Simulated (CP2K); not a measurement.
System: TiAl₃, space group I4/mmm (No. 139).

Structure:
```
CELL_PARAMETERS angstrom
5.06249 0.00000 0.00000
2.17669 4.57065 0.00000
-3.61959 -2.28532 2.70271
ATOMIC_POSITIONS crystal
Ti 0.00000 0.00000 0.00000
Al 0.25000 0.75000 0.50000
Al 0.75000 0.25000 0.50000
Al 0.50000 0.50000 0.00000
```

Method: DFT in Gaussian orbitals with a plane-wave density, no spin polarisation; energies at scaled volumes of the given cell, shape and fractions fixed, counted from the fit's minimum, third-order Birch-Murnaghan fit (CP2K 2026.2). Level: PBE.

```
         setting                                                                                                                         value
          k mesh                                                                                                                      10×10×10
     occupations                                                                                                                   Fermi–Dirac
  smearing width                                                                                                                       0.05 eV
      potentials                                                                                                   GTH PBE with UZH TZVP basis
  density cutoff                                                                                                                       6123 eV
program settings  ngrids 5, basis sets Ti TZVP-MOLOPT-PBE-GTH-q12, basis sets Al TZVP-MOLOPT-PBE-GTH-q3, cutoff ry 450 Ry, rel cutoff ry 60 Ry
```

What does the calculation give for the energy and pressure against volume? The volume takes the values 14.70, 15.01, 15.32, 15.63, 15.95, 16.26, 16.57 Å³/atom.

A third-order Birch–Murnaghan fit gives V0 = 15.93 Å³/atom, B0 = 106 GPa and B′ = 4.0. The energy is 35.84 meV/atom at volume 14.70 Å³/atom and 8.04 meV/atom at 16.57 Å³/atom; the lowest computed point is at volume 15.95 Å³/atom (0.01 meV/atom), and no other minimum shows. The pressure falls from 9.96 GPa at volume 14.70 Å³/atom to −3.86 GPa at 16.57 Å³/atom, and changes sign near 15.93 Å³/atom.

```json
{"volume (Å³/atom)": "14.70", "energy (meV/atom)": "35.84", "pressure (GPa)": "9.96"}
{"volume (Å³/atom)": "15.01", "energy (meV/atom)": "19.29", "pressure (GPa)": "7.05"}
{"volume (Å³/atom)": "15.32", "energy (meV/atom)": "8.09", "pressure (GPa)": "4.42"}
{"volume (Å³/atom)": "15.63", "energy (meV/atom)": "1.84", "pressure (GPa)": "2.03"}
{"volume (Å³/atom)": "15.95", "energy (meV/atom)": "0.01", "pressure (GPa)": "-0.13"}
{"volume (Å³/atom)": "16.26", "energy (meV/atom)": "2.21", "pressure (GPa)": "-2.09"}
{"volume (Å³/atom)": "16.57", "energy (meV/atom)": "8.04", "pressure (GPa)": "-3.86"}
```

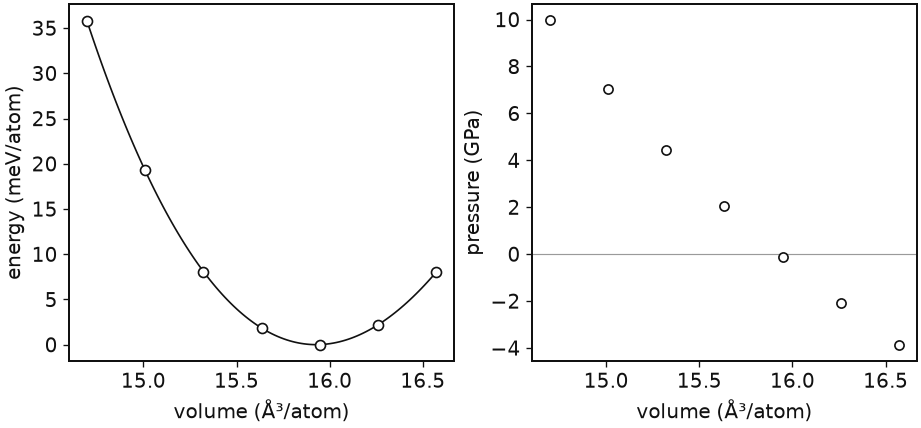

Note: shape and atomic fractions are frozen while scaling, which makes layered, chain and framework solids too stiff.

The PBE equation of state behind this (4 atoms in its input) took 30 min (wall time) on 2 threads of Intel Xeon Platinum 8488C (Sapphire Rapids). The host was shared with other jobs, which can slow a run.
